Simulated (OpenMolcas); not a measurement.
**Ir³⁺ among point charges: CASSCF and CASPT2 levels and susceptibility**

Aim: the splitting of the states of Ir³⁺ in the field of 8 point charges, its lowest levels with spin-orbit coupling and its magnetic susceptibility.

Program: OpenMolcas 26.06. Level of theory: state-averaged CASSCF and CASPT2, spin-orbit coupling by RASSI with atomic mean-field integrals. These are calculated values, not measurements, unless marked.

## 1. The system

* Species: Ir³⁺ (iridium, Z = 77, 74 electrons)
* Basis: ANO-RCC-VTZP [8s7p5d3f1g], 84 functions
* Scalar Hamiltonian: DKH2, point nucleus
* Inactive shells: 1s 2s 2p 3s 3p 3d 4s 4p 4d 4f 5s 5p
* Active space: 6 electrons in 5 orbitals (5d)
* Some configurations of this space: 5d6
* Orbitals: optimised for each spin and parity, averaged over all roots

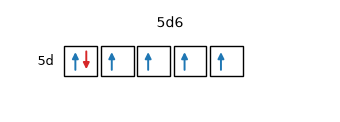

Occupation of the outer shells (arrows by Hund's rule).

The ion sits among 8 point charges of -1.2 e arranged as a cube (Oh), 2.01 Å from the ion.

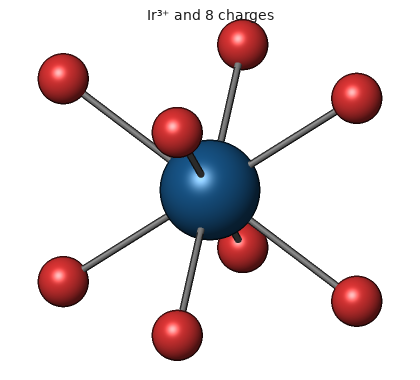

The ion and the point charges (red).

Each step is its own input file, run in one work folder so that later steps find the files of earlier ones. Labels, J, g values, rates, χT and fits are worked out afterwards by a script from the matrices that RASSI stores. The input lists half of the charges; inversion (Group=XYZ) makes the rest.

## 2. GATEWAY and SEWARD: basis and integrals

The input, a.inp:

```
&GATEWAY
Coord
1

Ir 0.0 0.0 0.0
Basis=ANO-RCC-VTZP
Group=XYZ
NoMove
AngMom=0.0 0.0 0.0
AMFI
XField
4 Angstrom 0
1.160474 1.160474 1.160474 -1.200000
1.160474 1.160474 -1.160474 -1.200000
1.160474 -1.160474 1.160474 -1.200000
1.160474 -1.160474 -1.160474 -1.200000
&SEWARD
```

Launch:

```
$ OMP_NUM_THREADS=1 MOLCAS_MEM=1689 MOLCAS_PROJECT=a pymolcas a.inp > a.log
```

Output:

```text
Basis set label: IR.ANO-RCC...8S7P5D3F1G.

      Electronic valence basis set:
      ------------------
      Associated Effective Charge  77.000000 au
      Associated Actual Charge     77.000000 au
      Nuclear Model: Point charge

      Shell  nPrim  nBasis  Cartesian Spherical Contaminant
         s      24       8        X
         p      21       7        X
         d      15       5                 X
         f      11       3                 X
         g       4       1                 X
                  Relativistic Douglas-Kroll-Hess integrals:
                    - DKH order of Hamiltonian: 2
                    - DKH order of Properties : 0
                  Atomic mean-field integrals
```

## 3. Reference wave functions, quintets of even parity, 5 roots

The input, a.inp:

```
&RASSCF
FileOrb=start.orb
Symmetry=1
Spin=5
nActEl=6 0 0
Inactive=15 19
Ras2=5 0
CIRoot=5 5 1
SDav=5
CIMx=300
Iter=120 100
PrWF=0.3
OrbListing=Nothing
MaxOrb=0
>>> COPY $Project.JobIph JOB001
```

start.orb holds the contracted functions of the basis, ordered by shell, or the orbitals of the step before.

Output, cut to the lines that bear on the results:

```text
[...]
      Number of active orbitals                  5
[...]
      Spin quantum number                      2.0
[...]
      Active orbitals                            5   0
[...]
      Number of CSFs                             5
      Number of root(s) required                 5
[...]
      Convergence after  8 iterations
[...]
      Natural orbitals and occupation numbers for root  1
      sym 1:   1.000000   1.000000   2.000000   1.000000   1.000000
      Natural orbitals and occupation numbers for root  2
      sym 1:   1.000000   1.000000   1.000000   1.000000   2.000000
      Natural orbitals and occupation numbers for root  3
      sym 1:   2.000000   1.000000   1.000000   1.000000   1.000000
::    RASSCF root number  1 Total energy: -17816.38792041
::    RASSCF root number  2 Total energy: -17816.38792041
::    RASSCF root number  3 Total energy: -17816.35686061
::    RASSCF root number  4 Total energy: -17816.35686061
::    RASSCF root number  5 Total energy: -17816.35686061
```

## 4. Reference wave functions, triplets of even parity, 45 roots

The input, a.inp:

```
&RASSCF
FileOrb=start.orb
Symmetry=1
Spin=3
nActEl=6 0 0
Inactive=15 19
Ras2=5 0
CIRoot=45 45 1
SDav=45
CIMx=300
Iter=120 100
PrWF=0.3
OrbListing=Nothing
MaxOrb=0
>>> COPY $Project.JobIph JOB002
```

Launch:

```
$ OMP_NUM_THREADS=1 MOLCAS_MEM=1689 MOLCAS_PROJECT=a pymolcas a.inp > a.log
```

Output, cut to the lines that bear on the results:

```text
[...]
      Number of active orbitals                  5
[...]
      Spin quantum number                      1.0
[...]
      Active orbitals                            5   0
[...]
      Number of CSFs                            45
      Number of root(s) required                45
[...]
      Convergence after  7 iterations
[...]
      Natural orbitals and occupation numbers for root  1
      sym 1:   1.016892   0.138814   1.905633   1.951166   0.987496
      Natural orbitals and occupation numbers for root  2
      sym 1:   1.008809   0.993219   1.955648   1.891094   0.151230
      Natural orbitals and occupation numbers for root  3
      sym 1:   1.014480   0.137302   1.909898   1.948274   0.990046
::    RASSCF root number  1 Total energy: -17816.32356316
::    RASSCF root number  2 Total energy: -17816.32356316
::    RASSCF root number  3 Total energy: -17816.32356316
[...]
::    RASSCF root number 27 Total energy: -17816.25093098
::    RASSCF root number 28 Total energy: -17816.24624988
::    RASSCF root number 29 Total energy: -17816.24624988
::    RASSCF root number 30 Total energy: -17816.24624988
```

## 5. CASSCF: singlets of even parity, 50 roots

The input, a.inp:

```
&RASSCF
FileOrb=start.orb
Symmetry=1
Spin=1
nActEl=6 0 0
Inactive=15 19
Ras2=5 0
CIRoot=50 50 1
SDav=50
CIMx=300
Iter=120 100
PrWF=0.3
OrbListing=Nothing
MaxOrb=0
>>> COPY $Project.JobIph JOB003
```

Launch:

```
$ OMP_NUM_THREADS=1 MOLCAS_MEM=1689 MOLCAS_PROJECT=a pymolcas a.inp > a.log
```

Output, cut to the lines that bear on the results:

```text
[...]
      Number of active orbitals                  5
[...]
      Spin quantum number                      0.0
[...]
      Active orbitals                            5   0
[...]
      Number of CSFs                            50
      Number of root(s) required                50
[...]
      Convergence after  7 iterations
[...]
      Natural orbitals and occupation numbers for root  1
      sym 1:   1.884797   0.161438   1.099066   1.946046   0.908654
      Natural orbitals and occupation numbers for root  2
      sym 1:   1.893406   0.956544   1.051167   1.886412   0.212471
      Natural orbitals and occupation numbers for root  3
      sym 1:   1.889298   0.195019   0.766761   1.938794   1.210128
::    RASSCF root number  1 Total energy: -17816.28119262
::    RASSCF root number  2 Total energy: -17816.28119262
::    RASSCF root number  3 Total energy: -17816.28119262
[...]
::    RASSCF root number 27 Total energy: -17816.20266905
::    RASSCF root number 28 Total energy: -17816.19049269
::    RASSCF root number 29 Total energy: -17816.19049269
::    RASSCF root number 30 Total energy: -17816.19049269
```

## 6. RASSI: spin-orbit coupling between the states

The input, a.inp:

```
&RASSI
NrOfJobIphs=3 5 45 50
1 2 3 4 5
1 2 3 4 5 6 7 8 9 10 11 12 13 14 15 16 17 18 19 20 21 22 23 24 25 26 27
28 29 30 31 32 33 34 35 36 37 38 39 40 41 42 43 44 45
1 2 3 4 5 6 7 8 9 10 11 12 13 14 15 16 17 18 19 20 21 22 23 24 25 26 27
28 29 30 31 32 33 34 35 36 37 38 39 40 41 42 43 44 45 46 47 48 49 50
IphNames
JOB001
JOB002
JOB003
EJob
SpinOrbit
DIPRint=1.0
SOCoupling=1000.0
Subsets=2
Property=9
'ANGMOM' 1 'ANGMOM' 2 'ANGMOM' 3 'MLTPL  1' 1 'MLTPL  1' 2 'MLTPL  1' 3
'AMFI' 1 'AMFI' 2 'AMFI' 3
SOProperty=3
'ANGMOM' 1 'ANGMOM' 2 'ANGMOM' 3
```

Launch:

```
$ OMP_NUM_THREADS=1 MOLCAS_MEM=1689 MOLCAS_PROJECT=a pymolcas a.inp > a.log
```

Output, cut to the lines that bear on the results:

```text
SPIN-FREE ENERGIES:
  (Shifted by EMIN (a.u.) =     -17816.3879204103)
 SF State       Relative EMIN(au)   Rel lowest level(eV)    D:o, cm**(-1)      L_eff
     1             0.0000000000        0.0000000000              0.0000         2.0
     2             0.0000000000        0.0000000000              0.0000         2.0
     3             0.0310598010        0.8451802417           6816.8384         2.0
     4             0.0310598010        0.8451802417           6816.8384         2.0
     5             0.0310598010        0.8451802417           6816.8384         2.0
     6             0.0643572463        1.7512498860          14124.7829         4.2
     7             0.0643572463        1.7512498860          14124.7829         4.2
     8             0.0643572463        1.7512498860          14124.7829         4.2
     9             0.0834622520        2.2711235749          18317.8470         4.9
    10             0.0834622520        2.2711235749          18317.8470         4.9
[...]
Eigenvalues of complex Hamiltonian:
   -----------------------------------
  (Shifted by EMIN (a.u.) =     -17816.3879204103)
 SO State       Relative EMIN(au)   Rel lowest level(eV)    D:o, cm**(-1)     J-value
     1            -0.0256802232        0.0000000000              0.0000         3.0
     2            -0.0243373345        0.0365418656            294.7300         2.7
     3            -0.0243373345        0.0365418656            294.7300         3.2
     4            -0.0241752549        0.0409522760            330.3024         3.5
     5            -0.0241752549        0.0409522760            330.3024         1.9
     6            -0.0241752549        0.0409522760            330.3024         3.4
     7            -0.0201917123        0.1493499914           1204.5889         2.9
     8            -0.0201917123        0.1493499915           1204.5889         3.0
     9            -0.0201917123        0.1493499913           1204.5889         3.0
    10            -0.0069052295        0.5108936064           4120.6348         2.4
    11             0.0056763631        0.8532561819           6881.9752         2.4
[...]
```

These steps: 25 s of run time, 1 thread of Arm Neoverse V1, shared host.

Spin-free states, with their symmetry labels:

```csv
state,degeneracy,E (cm-1),free-ion L (%)
5E,2,0,D (100)
5T2,3,6817,D (100)
3T1,3,14125,H (55)
3E,2,18318,H (91)
3T1,3,19797,H (44)
3T2,3,20255,H (49)
3A2,1,21493,F (100)
3A1,1,22034,G (100)
1T2,3,23424,I (48)
1E,2,24158,I (83)
3E,2,24560,G (70)
3T1,3,24871,H (74)
3T2,3,25833,H (46)
3T1,3,26552,G (60)
1A2,1,27501,I (98)
1A1,1,27527,G (43)
1T2,3,28144,I (59)
1T1,3,29329,I (52)
3T2,3,30066,G (73)
3T1,3,31093,F (40)
3E,2,31951,D (75)
1E,2,32714,G (62)
3T2,3,33133,D (88)
1T2,3,33545,I (87)
```

With spin-orbit coupling:

| E (cm-1) | Degeneracy | Label | 2S+1 |
| --- | --- | --- | --- |
| 0.0 | 1 | A1 | 5 |
| 294.7 | 2 | E | 5 |
| 330.3 | 3 | T1 | 5 |
| 1205 | 3 | T2 | 5 |
| 4121 | 1 | A2 | 5 |
| 6882 | 3 | T2 | 5 |
| 8233 | 2 | E | 5 |
| 9730 | 3 | T1 | 5 |
| 10341 | 3 | T2 | 5 |
| 12306 | 3 | T1 | 5 |
| 12480 | 1 | A1 | 5 |
| 14209 | 3 | T2 | 3 |
| 16174 | 2 | E | 3 |
| 17280 | 3 | T1 | 3 |
| 17305 | 1 | A1 | 3 |
| 20000 | 3 | T2 | 3 |
| 20176 | 2 | E | 3 |
| 20859 | 3 | T1 | 3 |
| 21434 | 3 | T2 | 3 |
| 21731 | 2 | E | 3 |
| 22021 | 1 | A2 | 3 |
| 22284 | 3 | T1 | 3 |
| 22969 | 3 | T2 | 3 |
| 23384 | 3 | T1 | 3 |

The table of states holds 24 of 43 computed; the rest, higher up, is left out.

Powder χT (cm³ K/mol): 0.04 at 2 K, 0.10 at 5 K, 0.21 at 10 K, 0.41 at 20 K, 1.04 at 50 K, 2.08 at 100 K, 2.93 at 150 K, 3.45 at 200 K, 3.75 at 250 K, 3.93 at 300 K.

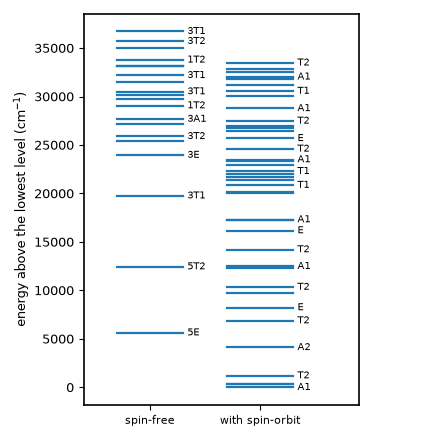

The states in the field without (left) and with (right) spin-orbit coupling.

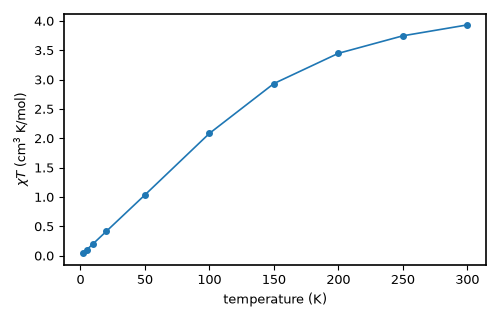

χT against temperature.

[end of part 1 of 2]
